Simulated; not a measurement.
**V_O in ZnO (P6_3mc), charge 0**

Wanted: the geometry of V_O at charge 0 in ZnO (P6_3mc), and the states that it brings. We take a cell of 72 host atoms with 1 O taken out.

Method: plane-wave PAW DFT, r2SCAN; relaxation and single points of a defect supercell.

**1. The structure**

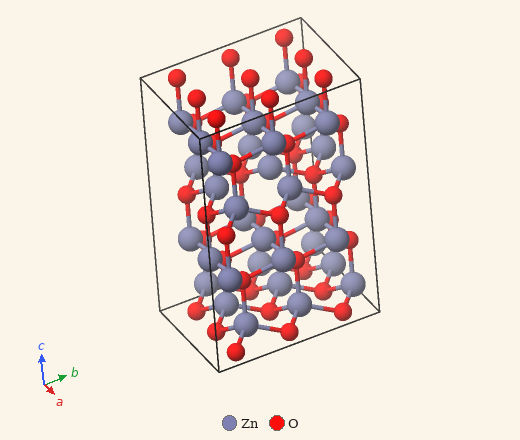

The cell as given, slightly off an axis (zinc blue, oxygen red). Some periodic images of atoms are drawn too.

The cell holds 71 atoms: 36 Zn and 35 O. Cell: a = 9.705 Å, b = 9.705 Å, c = 10.424 Å, α = 90.0°, β = 90.0°, γ = 120.0°. It derives from ZnO (space group P6_3mc). Nearest the centre at fractional (0.556, 0.444, 0.440): Zn30 at 1.97 Å, Zn61 at 1.97 Å, Zn37 at 1.97 Å, Zn33 at 1.98 Å, O59 at 3.21 Å, O28 at 3.21 Å, O35 at 3.21 Å, O32 at 3.21 Å.

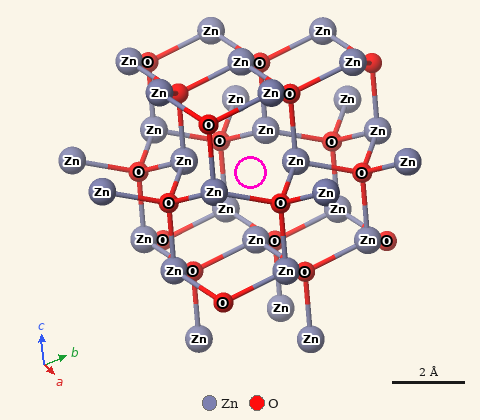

The atoms within 5 Å of the centre. A ring marks the centre wherever it is empty.

Known beforehand: the electronic dielectric constant, (5.30, 5.30, 5.34), and the static one, (10.07, 10.07, 10.93), from a response run on this crystal (DFPT, PBEsol) at that run's own cell.

The cell's shortest repeat is 9.7 Å.

**2. Relaxation, r2SCAN**

Random displacements of about 0.05 Å break the site symmetry at the start, so that the relaxation can reach a distorted minimum if there is one. Forces are taken at one point at (¼, ¼, ¼).

Input file q0.relax/input.yaml:

```yaml
crystal:
  lattice:
    - [9.70468648, 0.0, 0.0]
    - [-4.85234324, 8.40450503, 0.0]
    - [0.0, 0.0, 10.424417]
  atoms:
    - { symbol: Zn, position: [0.22222222, 0.11111111, 0.25020876] }
    - { symbol: Zn, position: [0.11111111, 0.22222222, 0.00020876] }
    - { symbol: O, position: [0.22222222, 0.11111111, 0.43994624] }
    - { symbol: O, position: [0.11111111, 0.22222222, 0.18994624] }
    - { symbol: Zn, position: [0.22222222, 0.11111111, 0.75020876] }
    - { symbol: Zn, position: [0.11111111, 0.22222222, 0.50020876] }
    - { symbol: O, position: [0.22222222, 0.11111111, 0.93994624] }
    - { symbol: O, position: [0.11111111, 0.22222222, 0.68994624] }
    - { symbol: Zn, position: [0.22222222, 0.44444444, 0.25020876] }
    - { symbol: Zn, position: [0.11111111, 0.55555556, 0.00020876] }
    - { symbol: O, position: [0.22222222, 0.44444444, 0.43994624] }
    - { symbol: O, position: [0.11111111, 0.55555556, 0.18994624] }
    - { symbol: Zn, position: [0.22222222, 0.44444444, 0.75020876] }
    - { symbol: Zn, position: [0.11111111, 0.55555556, 0.50020876] }
    - { symbol: O, position: [0.22222222, 0.44444444, 0.93994624] }
    - { symbol: O, position: [0.11111111, 0.55555556, 0.68994624] }
    - { symbol: Zn, position: [0.22222222, 0.77777778, 0.25020876] }
    - { symbol: Zn, position: [0.11111111, 0.88888889, 0.00020876] }
    - { symbol: O, position: [0.22222222, 0.77777778, 0.43994624] }
    - { symbol: O, position: [0.11111111, 0.88888889, 0.18994624] }
    - { symbol: Zn, position: [0.22222222, 0.77777778, 0.75020876] }
    - { symbol: Zn, position: [0.11111111, 0.88888889, 0.50020876] }
    - { symbol: O, position: [0.22222222, 0.77777778, 0.93994624] }
    - { symbol: O, position: [0.11111111, 0.88888889, 0.68994624] }
    - { symbol: Zn, position: [0.55555556, 0.11111111, 0.25020876] }
    - { symbol: Zn, position: [0.44444444, 0.22222222, 0.00020876] }
    - { symbol: O, position: [0.55555556, 0.11111111, 0.43994624] }
    - { symbol: O, position: [0.44444444, 0.22222222, 0.18994624] }
    - { symbol: Zn, position: [0.55555556, 0.11111111, 0.75020876] }
    - { symbol: Zn, position: [0.44444444, 0.22222222, 0.50020876] }
    - { symbol: O, position: [0.55555556, 0.11111111, 0.93994624] }
    - { symbol: O, position: [0.44444444, 0.22222222, 0.68994624] }
    - { symbol: Zn, position: [0.55555556, 0.44444444, 0.25020876] }
    - { symbol: Zn, position: [0.44444444, 0.55555556, 0.00020876] }
    - { symbol: O, position: [0.44444444, 0.55555556, 0.18994624] }
    - { symbol: Zn, position: [0.55555556, 0.44444444, 0.75020876] }
    - { symbol: Zn, position: [0.44444444, 0.55555556, 0.50020876] }
    - { symbol: O, position: [0.55555556, 0.44444444, 0.93994624] }
    - { symbol: O, position: [0.44444444, 0.55555556, 0.68994624] }
    - { symbol: Zn, position: [0.55555556, 0.77777778, 0.25020876] }
    - { symbol: Zn, position: [0.44444444, 0.88888889, 0.00020876] }
    - { symbol: O, position: [0.55555556, 0.77777778, 0.43994624] }
    - { symbol: O, position: [0.44444444, 0.88888889, 0.18994624] }
    - { symbol: Zn, position: [0.55555556, 0.77777778, 0.75020876] }
    - { symbol: Zn, position: [0.44444444, 0.88888889, 0.50020876] }
    - { symbol: O, position: [0.55555556, 0.77777778, 0.93994624] }
    - { symbol: O, position: [0.44444444, 0.88888889, 0.68994624] }
    - { symbol: Zn, position: [0.88888889, 0.11111111, 0.25020876] }
    - { symbol: Zn, position: [0.77777778, 0.22222222, 0.00020876] }
    - { symbol: O, position: [0.88888889, 0.11111111, 0.43994624] }
    - { symbol: O, position: [0.77777778, 0.22222222, 0.18994624] }
    - { symbol: Zn, position: [0.88888889, 0.11111111, 0.75020876] }
    - { symbol: Zn, position: [0.77777778, 0.22222222, 0.50020876] }
    - { symbol: O, position: [0.88888889, 0.11111111, 0.93994624] }
    - { symbol: O, position: [0.77777778, 0.22222222, 0.68994624] }
    - { symbol: Zn, position: [0.88888889, 0.44444444, 0.25020876] }
    - { symbol: Zn, position: [0.77777778, 0.55555556, 0.00020876] }
    - { symbol: O, position: [0.88888889, 0.44444444, 0.43994624] }
    - { symbol: O, position: [0.77777778, 0.55555556, 0.18994624] }
    - { symbol: Zn, position: [0.88888889, 0.44444444, 0.75020876] }
    - { symbol: Zn, position: [0.77777778, 0.55555556, 0.50020876] }
    - { symbol: O, position: [0.88888889, 0.44444444, 0.93994624] }
    - { symbol: O, position: [0.77777778, 0.55555556, 0.68994624] }
    - { symbol: Zn, position: [0.88888889, 0.77777778, 0.25020876] }
    - { symbol: Zn, position: [0.77777778, 0.88888889, 0.00020876] }
    - { symbol: O, position: [0.88888889, 0.77777778, 0.43994624] }
    - { symbol: O, position: [0.77777778, 0.88888889, 0.18994624] }
    - { symbol: Zn, position: [0.88888889, 0.77777778, 0.75020876] }
    - { symbol: Zn, position: [0.77777778, 0.88888889, 0.50020876] }
    - { symbol: O, position: [0.88888889, 0.77777778, 0.93994624] }
    - { symbol: O, position: [0.77777778, 0.88888889, 0.68994624] }
  host:
    repeats: [3, 3, 2]
    atoms:
      - { symbol: Zn, position: [0.66666667, 0.33333333, 0.50041752] }
      - { symbol: Zn, position: [0.33333333, 0.66666667, 0.00041752] }
      - { symbol: O, position: [0.66666667, 0.33333333, 0.87989248] }
      - { symbol: O, position: [0.33333333, 0.66666667, 0.37989248] }
basis:
  ecutwfc: 500
  xc_grid: 2
hamiltonian:
  xc: r2scan
  pseudopotentials: { kind: paw, paw: { folder: soft_1 } }
kpoints:
  mp_grid: { grid: [1, 1, 1], shift: [0.25, 0.25, 0.25] }
scf:
  occupations: { method: fixed }
  max_iter: 60
output:
  forces: true
  charged_corrections:
    epsilon: [5.3, 5.3, 5.34]
    static_epsilon: [10.07, 10.07, 10.93]
    defect_position: [0.555556, 0.444444, 0.439946]
relax:
  f_tol: 0.02
  max_steps: 80
  random_displacement: { amplitude: 0.05, seed: 7509 }
checkpoint:
  write: "../q0.relax.run"
  compress: false
  write_wavefunctions: true
  write_every: 100000
```

Launch:

```
> dft run input.yaml --threads 4 --pin off --max-ram 15073MiB --backend cpu --events-out ev --progress --plain --runs-dir out
```

Numbers of over 12 decimals in the logs are rounded to 6 here.

The program printed:

```text
[... repeated set-up lines and file paths are left out, and long positions are rounded to six places ...]
Engine: dft, aarch64-unknown-linux-gnu
Pseudopotentials: kind: paw
Pseudopotential: Zn, paw, valence charge 12, recommended cutoff 500 eV (meta_gga), soft_1/Zn.paw
Pseudopotential: O, paw, valence charge 6, recommended cutoff 500 eV (meta_gga), soft_1/O.paw
Functional definition: r2SCAN
  parameter k0 = 0.174
  parameter k1 = 0.065
  parameter a1 = 4.9479
  exchange = r2scan_x(k0 = k0, k1 = k1, a1 = a1)
  correlation = r2scan_c
Crystal: 71 atoms, lattice volume = 850.248 Å³
Basis set: ecut = 500 eV, 21561 PW (Γ), exchange–correlation on 144×144×160 points (8 copies of the dense FFT grid, shifted against one another)
Bands: 392, of which v1, the nominal top of the filled ones, is band 321 counted from 1 (320 counted from 0)
Symmetry: 1 space group operations
k-points: 1
Non-local potential: Zn, projectors of the file, l = 0: 2, l = 1: 2, l = 2: 3, l = 3: 1
Non-local potential: O, projectors of the file, l = 0: 2, l = 1: 2, l = 2: 1
PAW form: soft (Blöchl's): semilocal exchange-correlation on the pseudo side does not see the compensation charge
PAW frozen core: Zn, regenerated for the run's functional (the file was generated under x = pbe(κ = 0.804, μ = 0.219515), c = pbe(β = 0.066725))
PAW frozen core: O, regenerated for the run's functional (the file was generated under x = pbe(κ = 0.804, μ = 0.219515), c = pbe(β = 0.066725))
PAW one-centre angular grid: Zn, 590 points (default); XC on 160 Gauss nodes
PAW one-centre angular grid: O, 302 points (default); XC on 160 Gauss nodes
Initial density: superposition of atomic densities (chi_scale 0.1, normalization cell, long waves kept (reshape's long-wave potential 0.41 eV rms))
Initial wavefunctions: pseudopotential atomic-orbital guess
Functional: x = r2scan, c = r2scan; τ floored in thin density (d = 2e-4 eV/Å³)
SCF iter   1: F=—  HF=-139663.880627 eV  |F-HF|=—  |Δ(HF+E_count)|=         —  Δρ=1.23e-1  dr2=6.84e1  dr2_τ=1.39e0  ethr=3.10e-3  ⟨swp⟩=5.0  Hψ=1433  notcnv=0  defer=68
preconditioner: auto → Resta (q_TF=auto, 2.603 Å⁻¹)  ε∞=5.8  [insulator: Δε(μ)=2.427 eV  Ē_g=14.700 eV  n_scr=242 (ndim 8)  ℏωp=32.3 eV  f_vac=0.000  ε∞_Penn≈5.8]
SCF iter   2: F=—  HF=-139647.229603 eV  |F-HF|=—  |Δ(HF+E_count)|=    1.67e1  Δρ=2.95e-2  dr2=7.07e0  dr2_τ=3.08e-1  ethr=3.10e-3  ⟨swp⟩=3.0  Hψ=723  notcnv=0  defer=68
SCF iter   3: F=—  HF=-139646.371959 eV  |F-HF|=—  |Δ(HF+E_count)|=   8.58e-1  Δρ=2.12e-2  dr2=3.34e0  dr2_τ=6.68e-2  ethr=1.10e-3  ⟨swp⟩=2.0  Hψ=717  notcnv=0  defer=68
SCF iter   4: F=—  HF=-139646.333735 eV  |F-HF|=—  |Δ(HF+E_count)|=   3.82e-2  Δρ=8.35e-3  dr2=3.23e-1  dr2_τ=1.13e-2  ethr=5.20e-4  ⟨swp⟩=3.0  Hψ=619  notcnv=0  defer=68
SCF iter   5: F=—  HF=-139646.520547 eV  |F-HF|=—  |Δ(HF+E_count)|=   1.87e-1  Δρ=4.09e-3  dr2=1.27e-1  dr2_τ=8.90e-3  ethr=5.03e-5  ⟨swp⟩=3.0  Hψ=717  notcnv=0  defer=69
SCF iter   6: F=—  HF=-139646.484581 eV  |F-HF|=—  |Δ(HF+E_count)|=   3.60e-2  Δρ=1.49e-3  dr2=1.04e-2  dr2_τ=9.34e-5  ethr=1.98e-5  ⟨swp⟩=2.0  Hψ=647  notcnv=0  defer=69
SCF iter   7: F=—  HF=-139646.489113 eV  |F-HF|=—  |Δ(HF+E_count)|=   4.53e-3  Δρ=5.80e-4  dr2=1.89e-3  dr2_τ=8.51e-5  ethr=1.62e-6  ⟨swp⟩=2.0  Hψ=649  notcnv=0  defer=69
SCF iter   8: F=—  HF=-139646.489537 eV  |F-HF|=—  |Δ(HF+E_count)|=   4.25e-4  Δρ=3.04e-4  dr2=4.59e-4  dr2_τ=1.03e-5  ethr=2.94e-7  ⟨swp⟩=2.0  Hψ=642  notcnv=0  defer=69
SCF iter   9: F=—  HF=-139646.489351 eV  |F-HF|=—  |Δ(HF+E_count)|=   1.87e-4  Δρ=5.74e-5  dr2=2.39e-5  dr2_τ=8.89e-7  ethr=7.15e-8  ⟨swp⟩=2.0  Hψ=613  notcnv=0  defer=68
SCF iter  10: F=-139646.489355 eV  HF=-139646.489360 eV  |F-HF|=5.28e-6  |Δ(HF+E_count)|=   9.09e-6  Δρ=3.37e-5  dr2=7.06e-6  dr2_τ=8.17e-7  ethr=1.56e-9  ⟨swp⟩=4.0  Hψ=1306  notcnv=0
SCF 1 converged in 10 iterations: F = -139646.489355 eV  dr2 = 7.06e-6
  greatest PAW one-centre occupation: 0.987 electrons in one spin orbital (limit 2), on the Zn atom at site 36 (counted from 0), in its partial waves of l = 2
relax step   1: F+E_penalty+E_count = -139646.48935470 eV  Δ(F+E_penalty+E_count) = +0.000e0 eV  max|allowed force component| = 1.112e0 eV/Å  Δτ_max = 0.0000 Å  (10 SCF iters, dr2 threshold 1.00e-5 eV, accepted)
[... the SCF cycles and remarks between the steps are left out from here to the last step ...]
relax step   2: F+E_penalty+E_count = -139647.39712998 eV  Δ(F+E_penalty+E_count) = -9.078e-1 eV  max|allowed force component| = 6.918e-1 eV/Å  Δτ_max = 0.1280 Å  (6 SCF iters, dr2 threshold 7.73e-5 eV, accepted)
relax step   3: F+E_penalty+E_count = -139647.84630695 eV  Δ(F+E_penalty+E_count) = -4.492e-1 eV  max|allowed force component| = 2.407e-1 eV/Å  Δτ_max = 0.1633 Å  (7 SCF iters, dr2 threshold 2.99e-5 eV, accepted)
relax step   4: F+E_penalty+E_count = -139647.86607876 eV  Δ(F+E_penalty+E_count) = -1.977e-2 eV  max|allowed force component| = 5.029e-2 eV/Å  Δτ_max = 0.0567 Å  (6 SCF iters, dr2 threshold 7.01e-6 eV, accepted)
SCF iter   1: F=—  HF=-139647.864652 eV  |F-HF|=—  |Δ(HF+E_count)|=         —  Δρ=5.03e-4  dr2=1.16e-3  dr2_τ=5.14e-3  ethr=2.93e-6  ⟨swp⟩=5.0  Hψ=892  notcnv=0  defer=69
SCF iter   2: F=—  HF=-139647.865811 eV  |F-HF|=—  |Δ(HF+E_count)|=   1.16e-3  Δρ=2.54e-4  dr2=2.14e-4  dr2_τ=7.02e-6  ethr=1.81e-7  ⟨swp⟩=2.0  Hψ=749  notcnv=0  defer=69
SCF iter   3: F=—  HF=-139647.865816 eV  |F-HF|=—  |Δ(HF+E_count)|=   5.54e-6  Δρ=9.50e-5  dr2=3.77e-5  dr2_τ=1.36e-6  ethr=3.33e-8  ⟨swp⟩=2.0  Hψ=613  notcnv=0  defer=67
SCF iter   4: F=—  HF=-139647.866484 eV  |F-HF|=—  |Δ(HF+E_count)|=   6.68e-4  Δρ=2.81e-5  dr2=3.40e-6  dr2_τ=2.50e-7  ethr=5.87e-9  ⟨swp⟩=2.0  Hψ=613  notcnv=0  defer=65
SCF iter   5: F=—  HF=-139647.866485 eV  |F-HF|=—  |Δ(HF+E_count)|=   1.33e-6  Δρ=8.45e-6  dr2=5.74e-7  dr2_τ=2.01e-8  ethr=5.30e-10  ⟨swp⟩=2.0  Hψ=613  notcnv=0  defer=65
SCF iter   6: F=—  HF=-139647.866485 eV  |F-HF|=—  |Δ(HF+E_count)|=   1.27e-7  Δρ=4.34e-6  dr2=1.55e-7  dr2_τ=1.41e-8  ethr=1.56e-11  ⟨swp⟩=4.0  Hψ=1324  notcnv=0
SCF iter   7: F=-139647.866485 eV  HF=-139647.866485 eV  |F-HF|=1.28e-9  |Δ(HF+E_count)|=   2.25e-8  Δρ=1.27e-6  dr2=1.26e-8  dr2_τ=3.24e-10  ethr=1.56e-11  ⟨swp⟩=4.0  Hψ=1218  notcnv=0
SCF 5 converged in 7 iterations: F = -139647.866485 eV  dr2 = 1.26e-8
relax step   5: F+E_penalty+E_count = -139647.86648522 eV  Δ(F+E_penalty+E_count) = -4.065e-4 eV  max|allowed force component| = 1.061e-2 eV/Å  Δτ_max = 0.0086 Å  (7 SCF iters, accepted)
NSCF: frozen V_eff on 1 k-points
the band table was solved once a step of the walk had ended and its energy, with any forces and stress, was formed, with the checks that follow a solve (1499 applications of the Hamiltonian). They found nothing against the state; [...]
iter 1 solved again at ethr=1.96e-12 eV; its pass at ethr=3.10e-3 eV (dr2=1.26e-8 eV) is discarded
SCF iter   1: F=—  HF=-139647.866485 eV  |F-HF|=—  |Δ(HF+E_count)|=         —  Δρ=1.27e-6  dr2=1.26e-8  dr2_τ=3.25e-10  ethr=1.96e-12  ⟨swp⟩=2.0  Hψ=1407  notcnv=0
SCF iter   2: F=-139647.866485 eV  HF=-139647.866485 eV  |F-HF|=4.37e-10  |Δ(HF+E_count)|=   1.78e-9  Δρ=6.85e-7  dr2=5.20e-9  dr2_τ=8.03e-11  ethr=1.96e-12  ⟨swp⟩=3.0  Hψ=1003  notcnv=0
SCF 6 converged in 2 iterations: F = -139647.866485 eV  dr2 = 5.20e-9
NSCF: frozen V_eff on 1 k-points
the band table was solved once a step of the walk had ended and its energy, with any forces and stress, was formed, with the checks that follow a solve (1101 applications of the Hamiltonian). They found nothing against the state; [...]
SCF converged after 2 iterations
Free energy (F): -139647.866485 eV
Harris-Foulkes:  -139647.866485 eV  (|F-HF|=4.37e-10)
Internal energy: -139647.866485 eV  (E = F + TS)
E sigma→0 (E₀):  -139647.866485 eV
Fermi energy:    6.955512 eV
--- Per-component energies (eV) ---
  E_band       = 798.801932
  E_kinetic    = 11156.038452
  E_local      = -79794.444519  (includes V_loc(G=0)·N_el)
  E_nonlocal   = 31749.739040
  E_hartree    = 30078.542520
  E_xc         = -4969.817181
  E_vxc        = -5378.289409  (∫ρ·V_xc dr)
  E_paw        = -74832.963395  (= ΣΔE_a)
  E_vpaw       = -17407.955385  (= ΣTr[D̂ρ^β])
  E_aug_tail   = 0.011699  (compensation charges beyond the density's cutoff)
  E_vtau       = 316.615402  (kinetic-family band-sum trace: ∫τ·v_τ [+ j·A + Jᵃ·Aᵃ] dr)
  E_ewald      = -53027.280956
  E_core_change = -7.692147  (= ΣΔE_core)
  E_smearing   = -0.000000  (= −TS)
  E_closure    = -0.000000  (closes the sum)
  Σ components = -139647.866485   (vs F -139647.866485, Δ=0.00e0)
--- Forces (eV/Å), atoms counted from 1 ---
  atom   1  Zn    -0.00314746    -0.00247087    -0.00239622
  atom   2  Zn     0.00101103     0.00054634    -0.00021576
  [... 25 atoms left out ...]
  atom  28  O      0.00023041     0.00276594     0.00597326
  [... 1 atom left out ...]
  atom  30  Zn     0.00252647    -0.00855209     0.00115993
  [... 1 atom left out ...]
  atom  32  O     -0.00036343     0.00578494    -0.01034377
  atom  33  Zn    -0.00065446    -0.00343599    -0.00659617
  [... 1 atom left out ...]
  atom  35  O      0.00311807    -0.00142177     0.00721500
  [... 1 atom left out ...]
  atom  37  Zn    -0.00616261     0.00901802     0.00519548
  [... 1 atom left out ...]
  atom  39  O      0.00536168    -0.00345177    -0.00956093
  [... 19 atoms left out ...]
  atom  59  O     -0.00389073    -0.00225285     0.00822985
  [... 1 atom left out ...]
  atom  61  Zn     0.00454268     0.00525450     0.00312889
  [... 1 atom left out ...]
  atom  63  O     -0.00490329    -0.00275591    -0.00975493
  [... 8 atoms left out ...]
  max |Σ_I F_I| component: 1.89e-2 eV/Å
--- Band table (eV) ---
  k-point 0: bands = ["-12.1163", "-11.9989", "-11.9845", "-11.9413", [... 384 left out ...] "17.4634", "17.5377", "17.6227", "17.7033"]
--- Relaxed structure (5 steps of the walk, 5 accepted, 0 SCFs on fresh bases) ---
  F+E_penalty+E_count = -139647.86648522 eV   max|allowed force component| = 1.061e-2 eV/Å
  atoms:
    - { symbol: Zn, position: [0.222875, 0.111430, 0.251560] }
    - { symbol: Zn, position: [0.111593, 0.222797, -0.000500] }
    [... 25 atoms left out ...]
    - { symbol: O, position: [0.447620, 0.228335, 0.195261] }
    [... 1 atom left out ...]
    - { symbol: Zn, position: [0.455905, 0.245195, 0.493408] }
    [... 1 atom left out ...]
    - { symbol: O, position: [0.445861, 0.225158, 0.684392] }
    - { symbol: Zn, position: [0.555574, 0.444484, 0.275680] }
    [... 1 atom left out ...]
    - { symbol: O, position: [0.447520, 0.552668, 0.194936] }
    [... 1 atom left out ...]
    - { symbol: Zn, position: [0.455613, 0.544008, 0.493166] }
    [... 1 atom left out ...]
    - { symbol: O, position: [0.445755, 0.554124, 0.684343] }
    [... 19 atoms left out ...]
    - { symbol: O, position: [0.771759, 0.552269, 0.195382] }
    [... 1 atom left out ...]
    - { symbol: Zn, position: [0.754718, 0.543836, 0.493415] }
    [... 1 atom left out ...]
    - { symbol: O, position: [0.774908, 0.554060, 0.684447] }
    [... 8 atoms left out ...]
```

Run time: 2.6 min. Hardware: 4 threads of Arm Neoverse V2, shared host; peak memory 2.8 GiB; 9.9 min of CPU time.

The steps of the relaxation:

```
step  energy less that of the first step (eV)  largest force component (eV/Å)
   1                                   0.0000                          1.1123
   2                                  -0.9078                          0.6918
   3                                  -1.3570                          0.2407
   4                                  -1.3767                          0.0503
   5                                  -1.3771                          0.0106
```

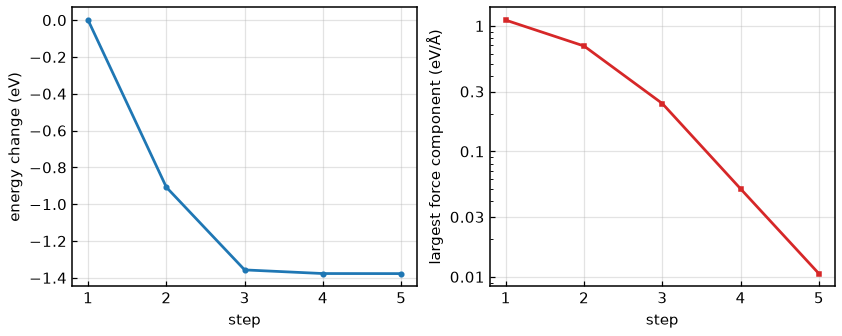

Energy and largest force along the relaxation.

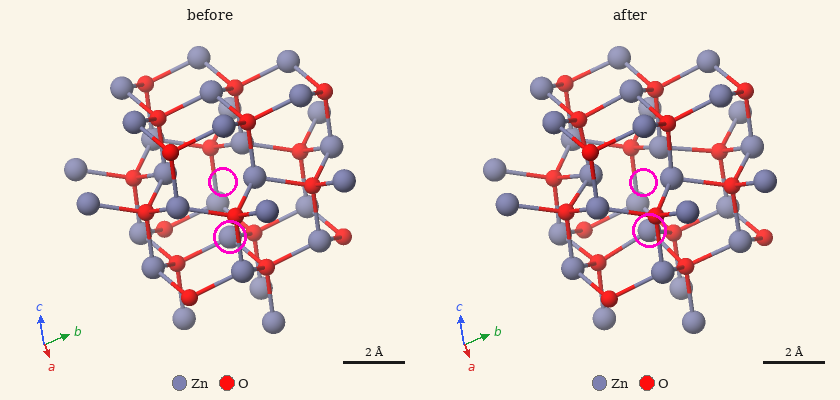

Before and after: the atoms that start within 5 Å of the centre. Zn33, which moves most, is ringed if it is among them. A ring with no atom in it marks the empty centre.

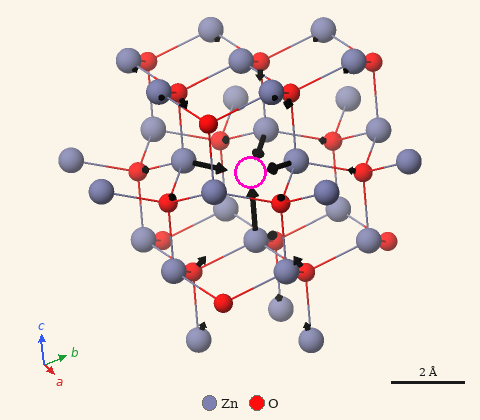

Displacements in the relaxation from the typed sites near the centre, exaggerated, the mean shift taken out; the longest in the cell stands for 0.26 Å. A ring marks the centre wherever it is empty.

The atoms that moved most (Å, from the sites as typed, ahead of the random displacement, the mean shift of all atoms taken out):

```
atom      dx      dy      dz  length
Zn33   0.001   0.001   0.262   0.262
Zn30   0.000   0.193  -0.075   0.207
Zn61  -0.166  -0.098  -0.075   0.207
Zn37   0.165  -0.097  -0.077   0.206
 O28   0.002   0.052   0.052   0.073
 O59  -0.042  -0.027   0.053   0.073
 O35   0.044  -0.024   0.048   0.070
 O32   0.000   0.025  -0.062   0.067
```

The largest force component ends at 0.0106 eV/Å, within the tolerance of 0.02 eV/Å. The energy fell by 1.38 eV, counted from the randomly displaced start.

The atoms nearest to the centre after the run:

| atom | distance (Å) |
| --- | --- |
| Zn33 | 1.712 |
| Zn61 | 1.764 |
| Zn30 | 1.765 |
| Zn37 | 1.766 |
| O59 | 3.131 |
| O28 | 3.131 |
| O35 | 3.135 |
| O32 | 3.145 |
| O39 | 3.145 |
| O63 | 3.146 |
| O66 | 3.193 |
| O58 | 3.194 |
| O27 | 3.194 |
| O42 | 3.194 |
| O11 | 3.196 |
| O3 | 3.196 |

(Part 1 of 2 ends here.)

[Logs are printed without paths, hosts, clocks, repeated set-up lines and the standing remarks that a program may print on its own settings, such as how far it seeks lower states.]

[Hosts, paths, dates, database ids (printed as entryN), source tags and the programs' standing remarks are cut or masked in the printed files.]

[A defect's name tells the site on which it was built; relaxed atoms can leave that site.]

[For some hosts the program warned that the k-mesh of the response run may be too coarse for force constants and the static dielectric constant; such warnings are not shown here.]
